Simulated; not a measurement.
# AlH₅O₂Si: one molecule under many settings, part 2 of 2

Gaussian basis; the settings change from run to run. The steps go on from the part before.

### 6 r2SCAN/6-31G*

Set apart from the defaults: charge +1, multiplicity 2, atoms shaken by 0.08 Å, finite nuclei.

File in.yaml:

```yaml
crystal:
  periodic: [false, false, false]
  atoms:
    - {symbol: O, position_ang: [-0.775570, 1.645739, -0.809796]}
    - {symbol: Si, position_ang: [0.159675, 1.185796, 0.267757]}
    - {symbol: O, position_ang: [0.362470, -0.460696, 0.238378]}
    - {symbol: Al, position_ang: [0.483909, -2.099161, 0.018068]}
    - {symbol: H, position_ang: [-1.677897, 1.625881, -0.797717]}
    - {symbol: H, position_ang: [1.474783, 1.746239, 0.052377]}
    - {symbol: H, position_ang: [-0.212256, 1.722664, 1.627406]}
    - {symbol: H, position_ang: [-1.077076, -2.713664, -0.600359]}
    - {symbol: H, position_ang: [1.706357, -2.806026, 0.235315]}
basis:
  gaussian: {orbitals: "6-31G*", nuclear_model: gaussian}
total_charge: 1
magnetization: {spin_polarized: true, initial_magnetization: 1}
hamiltonian: {xc: {name: r2SCAN}}
```

Started as:

```console
dft run in.yaml --threads 2 --pin off --events-out ev --progress --plain --max-ram 4352MiB
```

The log of the run:

```text
Functional definition: r2SCAN
  name "r2SCAN"
  cite "Furness, Kaplan, Ning, Perdew & Sun, J. Phys. Chem. Lett. 11, 8208 (2020) doi:10.1021/acs.jpclett.0c02405"
  cite "Furness, Kaplan, Ning, Perdew & Sun, J. Phys. Chem. Lett. 11, 9248 (2020) doi:10.1021/acs.jpclett.0c03077"
  parent r2scan
  parameter k0 = 0.174
  parameter k1 = 0.065
  parameter a1 = 4.9479
  exchange = r2scan_x(k0 = k0, k1 = k1, a1 = a1)
  correlation = r2scan_c
908 factors; their error is unknown
mean field evaluation 1: about -18615.3459 eV, gradient 7.7e1 eV
mean field evaluation 2: about -18375.3364 eV, gradient 1.9e2 eV
mean field evaluation 4: about -18634.1979 eV, gradient 1.8e1 eV
mean field evaluation 8: about -18637.8606 eV, gradient 2.9e0 eV
mean field evaluation 16: about -18637.9446 eV, gradient 4.2e-2 eV
mean field evaluation 32: about -18636.8185 eV, gradient 1.1e1 eV
mean field -18637.94457940 eV, -684.9318300405 hartree, gradient 4.2e-5 eV, S^2 0.760249; 3 other end points of the search recorded, 0 dependent functions left out
reference -18637.94459641 eV, -684.9318306655 hartree; 24, 23 occupied and 54, 55 virtual orbitals, 908 factors
Total energy: -18637.94459641 eV, -684.9318306655 hartree
```

It took 12 s on 2 threads of Arm Neoverse V1, shared host.

⟨S²⟩ 0.760.

### 7 r2SCANh/def2-SVPD

Options: atoms shaken by 0.08 Å, a grid of angular degree 23, D3(BJ) dispersion.

File in.yaml:

```yaml
crystal:
  periodic: [false, false, false]
  atoms:
    - {symbol: O, position_ang: [-0.886950, 1.705499, -0.814168]}
    - {symbol: Si, position_ang: [0.106852, 1.276122, 0.208578]}
    - {symbol: O, position_ang: [0.332713, -0.457431, 0.308842]}
    - {symbol: Al, position_ang: [0.228629, -1.966514, 0.170363]}
    - {symbol: H, position_ang: [-1.840982, 1.714127, -0.842978]}
    - {symbol: H, position_ang: [1.487573, 1.817152, 0.054560]}
    - {symbol: H, position_ang: [-0.356599, 1.647484, 1.481217]}
    - {symbol: H, position_ang: [-0.931891, -2.987995, -0.640562]}
    - {symbol: H, position_ang: [1.565457, -3.027549, 0.343959]}
basis:
  gaussian: {orbitals: def2-SVPD, final_grid: {core_spheres: 8, valence_spheres: 7, degree: 23}}
hamiltonian: {xc: {name: r2SCANh}, dispersion: d3bj}
output: {forces: true}
```

Launched as before.

The log of the run, cut to the lines that bear on the results:

```text
Warning: the engine holds no damping parameters fitted to this dispersion correction and functional, so the run takes those fitted to r2scanh beside the three-body term, which d3bj leaves out (hamiltonian.dispersion, under Limitations)
Functional definition: r2SCANh
  name "r2SCANh"
  cite "Bursch, Neugebauer, Ehlert & Grimme, J. Chem. Phys. 156, 134105 (2022) doi:10.1063/5.0086040"
  cite "Furness, Kaplan, Ning, Perdew & Sun, J. Phys. Chem. Lett. 11, 8208 (2020) doi:10.1021/acs.jpclett.0c02405"
  cite "Furness, Kaplan, Ning, Perdew & Sun, J. Phys. Chem. Lett. 11, 9248 (2020) doi:10.1021/acs.jpclett.0c03077"
  parent r2scan
[...]
1147 factors; their error is unknown
[...]
mean field -18640.29410265 eV, -685.0181734272 hartree, gradient 2.7e-5 eV, S^2 0.000000; 0 other end points of the search recorded, 0 dependent functions left out
[...]
reference -18640.29412099 eV, -685.0181741013 hartree; 24, 24 occupied and 110, 110 virtual orbitals, 1147 factors
Total energy: -18640.34079453 eV, -685.0198893222 hartree
Atom 0 at    -0.886950     1.705499    -0.814168 Å, force    -4.743643     2.134215    -5.660208 eV/Å
Atom 1 at     0.106852     1.276122     0.208578 Å, force     5.874783    -4.389500     4.689279 eV/Å
Atom 2 at     0.332713    -0.457431     0.308842 Å, force    -0.151347     9.615048     0.488322 eV/Å
Atom 3 at     0.228629    -1.966514     0.170363 Å, force     0.153768   -10.068492    -1.945862 eV/Å
Atom 4 at    -1.840982     1.714127    -0.842978 Å, force     0.067121    -0.022482     0.011144 eV/Å
Atom 5 at     1.487573     1.817152     0.054560 Å, force    -0.269950     0.006699    -0.475503 eV/Å
Atom 6 at    -0.356599     1.647484     1.481217 Å, force    -0.588813     0.404130     1.795760 eV/Å
Atom 7 at    -0.931891    -2.987995    -0.640562 Å, force     0.483593     1.278388     0.824239 eV/Å
Atom 8 at     1.565457    -3.027549     0.343959 Å, force    -0.825510     1.041993     0.272829 eV/Å
Dipole moment:    -0.481848     0.580665     0.079799 e Å
```

It took 3 s on 2 threads of Arm Neoverse V1, shared host.

Largest force 10.256 eV/Å, dipole 3.64 D.

### 8 PBE/def2-mTZVPP

Set apart from the defaults: the search for lower states set to off.

File in.yaml:

```yaml
crystal:
  periodic: [false, false, false]
  atoms:
    - {symbol: O, position_ang: [-0.795067, 1.829420, -0.898217]}
    - {symbol: Si, position_ang: [0.173035, 1.196684, 0.266909]}
    - {symbol: O, position_ang: [0.250787, -0.418868, 0.197712]}
    - {symbol: Al, position_ang: [0.325719, -2.080506, -0.060638]}
    - {symbol: H, position_ang: [-1.740838, 1.705756, -0.810913]}
    - {symbol: H, position_ang: [1.506055, 1.782810, 0.005036]}
    - {symbol: H, position_ang: [-0.337306, 1.564905, 1.614248]}
    - {symbol: H, position_ang: [-0.959489, -2.795723, -0.636782]}
    - {symbol: H, position_ang: [1.665604, -2.830577, 0.305447]}
basis:
  gaussian: {orbitals: def2-mTZVPP}
hamiltonian: {xc: {name: PBE}}
scf: {lower_state_search: off}
```

Launched as before.

The log of the run, cut to the lines that bear on the results:

```text
Functional definition: PBE
  name "PBE"
  cite "Perdew, Burke & Ernzerhof, Phys. Rev. Lett. 77, 3865 (1996) doi:10.1103/PhysRevLett.77.3865"
  parent pbe
[...]
1067 factors; their error is unknown
[...]
mean field -18642.86858615 eV, -685.1127839509 hartree, gradient 5.2e-6 eV, S^2 0.000000; 0 other end points of the search recorded, 0 dependent functions left out
reference -18642.86863594 eV, -685.1127857807 hartree; 24, 24 occupied and 98, 98 virtual orbitals, 1067 factors
Total energy: -18642.86863594 eV, -685.1127857807 hartree
Checks for a lower state left out: stability, starts, cluster_reference, orbital_swaps, neighbouring_geometries, increment
```

Run time: 0.95 s. Hardware: 2 threads of Arm Neoverse V1, shared host.

### 9 revPBE0/pcseg-2

Set apart from the defaults: D4 dispersion, high accuracy.

Changes to in.yaml since step 8:

```diff
@@ -13,4 +13,5 @@
 basis:
-  gaussian: {orbitals: def2-mTZVPP}
-hamiltonian: {xc: {name: PBE}}
-scf: {lower_state_search: off}
+  gaussian: {orbitals: pcseg-2}
+hamiltonian: {xc: {name: revPBE0}, dispersion: d4}
+accuracy: high
+output: {forces: true}
```

The command is unchanged.

The log of the run, cut to the lines that bear on the results:

```text
Functional definition: revPBE0
  name "revPBE0"
  cite "Zhang & Yang, Phys. Rev. Lett. 80, 890 (1998) doi:10.1103/PhysRevLett.80.890"
  cite "Adamo & Barone, J. Chem. Phys. 110, 6158 (1999) doi:10.1063/1.478522"
  cite "Perdew, Burke & Ernzerhof, Phys. Rev. Lett. 77, 3865 (1996) doi:10.1103/PhysRevLett.77.3865"
[...]
3564 factors; integrals over basis functions are off by at most 1.3e-8 eV
[...]
mean field -18651.16948951 eV, -685.4178365228 hartree, gradient 1.4e-8 eV, S^2 0.000000; 0 other end points of the search recorded, 0 dependent functions left out
[...]
reference -18651.16949421 eV, -685.4178366954 hartree; 24, 24 occupied and 174, 174 virtual orbitals, 3564 factors
Total energy: -18651.55308287 eV, -685.4319333187 hartree
Atom 0 at    -0.795067     1.829420    -0.898217 Å, force    -0.198305     0.012775    -0.049560 eV/Å
Atom 1 at     0.173035     1.196684     0.266909 Å, force     0.073586     0.013560     0.067100 eV/Å
Atom 2 at     0.250787    -0.418868     0.197712 Å, force    -0.009257     0.021089    -0.005447 eV/Å
Atom 3 at     0.325719    -2.080506    -0.060638 Å, force     0.005994    -0.064008    -0.002278 eV/Å
Atom 4 at    -1.740838     1.705756    -0.810913 Å, force     0.115752     0.020265    -0.024825 eV/Å
Atom 5 at     1.506055     1.782810     0.005036 Å, force     0.014499     0.006887     0.009685 eV/Å
Atom 6 at    -0.337306     1.564905     1.614248 Å, force    -0.001281     0.010521     0.010890 eV/Å
Atom 7 at    -0.959489    -2.795723    -0.636782 Å, force     0.006808    -0.010652     0.000295 eV/Å
Atom 8 at     1.665604    -2.830577     0.305447 Å, force    -0.007797    -0.010437    -0.005860 eV/Å
Dipole moment:    -0.219001    -0.199394     0.096865 e Å
```

Run time: 22 s. Hardware: 2 threads of Arm Neoverse V1, shared host; peak memory 1 GiB.

Largest force 0.205 eV/Å, dipole 1.50 D.

### 10 SPW92/cc-pVTZ

Options: multiplicity 3, finite nuclei.

Changes to in.yaml since step 9:

```diff
@@ -13,5 +13,4 @@
 basis:
-  gaussian: {orbitals: pcseg-2}
-hamiltonian: {xc: {name: revPBE0}, dispersion: d4}
-accuracy: high
-output: {forces: true}
+  gaussian: {orbitals: cc-pVTZ, nuclear_model: gaussian}
+magnetization: {spin_polarized: true, initial_magnetization: 2}
+hamiltonian: {xc: {name: SPW92}}
```

Launched as before.

The log of the run:

```text
Functional definition: SPW92
  name "SPW92"
  cite "Dirac, Proc. Camb. Phil. Soc. 26, 376 (1930) doi:10.1017/S0305004100016108"
  cite "Slater, Phys. Rev. 81, 385 (1951) doi:10.1103/PhysRev.81.385"
  cite "Perdew & Wang, Phys. Rev. B 45, 13244 (1992) doi:10.1103/PhysRevB.45.13244"
  exchange = slater_x
  correlation = pw_c
1182 factors; their error is unknown
mean field evaluation 1: about -18547.8903 eV, gradient 6.2e1 eV
mean field evaluation 2: about -18414.1763 eV, gradient 1.6e2 eV
mean field evaluation 4: about -18552.0971 eV, gradient 2.8e1 eV
mean field evaluation 8: about -18560.4876 eV, gradient 1.5e0 eV
mean field evaluation 16: about -18560.4662 eV, gradient 1.3e-1 eV
mean field evaluation 32: about -18558.3703 eV, gradient 5.8e0 eV
mean field -18560.46623877 eV, -682.0845535390 hartree, gradient 4.1e-5 eV, S^2 2.001742; 4 other end points of the search recorded, 0 dependent functions left out
reference -18560.46628374 eV, -682.0845551914 hartree; 25, 23 occupied and 173, 175 virtual orbitals, 1182 factors
Total energy: -18560.46628374 eV, -682.0845551914 hartree
```

It took 5.5 s on 2 threads of Arm Neoverse V1, shared host.

⟨S²⟩ 2.002.

### 11 All runs side by side

```
              level  charge  multiplicity  geometry  functions  energy (eV)    time
     BLYP/6-31++G**       0             1    scaled        114   -18651.433   2.6 s
wB97X-V/def2-mTZVPP      -1             2    shaken        122   -18647.636    63 s
    rPW86-PBE/6-31G       0             1   relaxed         54   -18671.987   8.5 s
      SPW92/pcseg-2       0             1   relaxed        198   -18565.947   1.9 s
      r2SCAN/6-31G*       1             2    shaken         78   -18637.945    12 s
  r2SCANh/def2-SVPD       0             1    shaken        134   -18640.341     3 s
    PBE/def2-mTZVPP       0             1   relaxed        122   -18642.869  0.95 s
    revPBE0/pcseg-2       0             1   relaxed        198   -18651.553    22 s
      SPW92/cc-pVTZ       0             3   relaxed        198   -18560.466   5.5 s
```

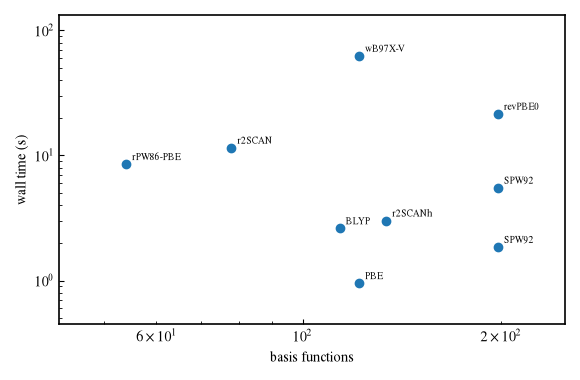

Wall time against the number of basis functions (shared host).

### 12 What came out

The summary covers parts 1 to 2.

| quantity | value |
| --- | --- |
| runs | 9 |
| quickest | PBE/def2-mTZVPP, 0.95 s |
| slowest | wB97X-V/def2-mTZVPP, 63 s |
| spread of total energies, same state and geometry | 106.0 eV |
| dipole, same state and geometry | 1.47 to 1.68 D |

**Reading.** Run time spans a factor of 66, from PBE/def2-mTZVPP to wB97X-V/def2-mTZVPP. The jobs differ in tasks and options as well as level. Total energies at one charge and spin differ by 106 eV between levels, so only differences within one level mean anything. At the PBE0-D4/def2-TZVP geometry and in the same state, runs without warnings or point charges leave forces up to 3.03 eV/Å (rPW86-PBE/6-31G), against 10.3 eV/Å where the atoms were moved. At that geometry and state the dipole changes by 14 % between the lowest and highest value.
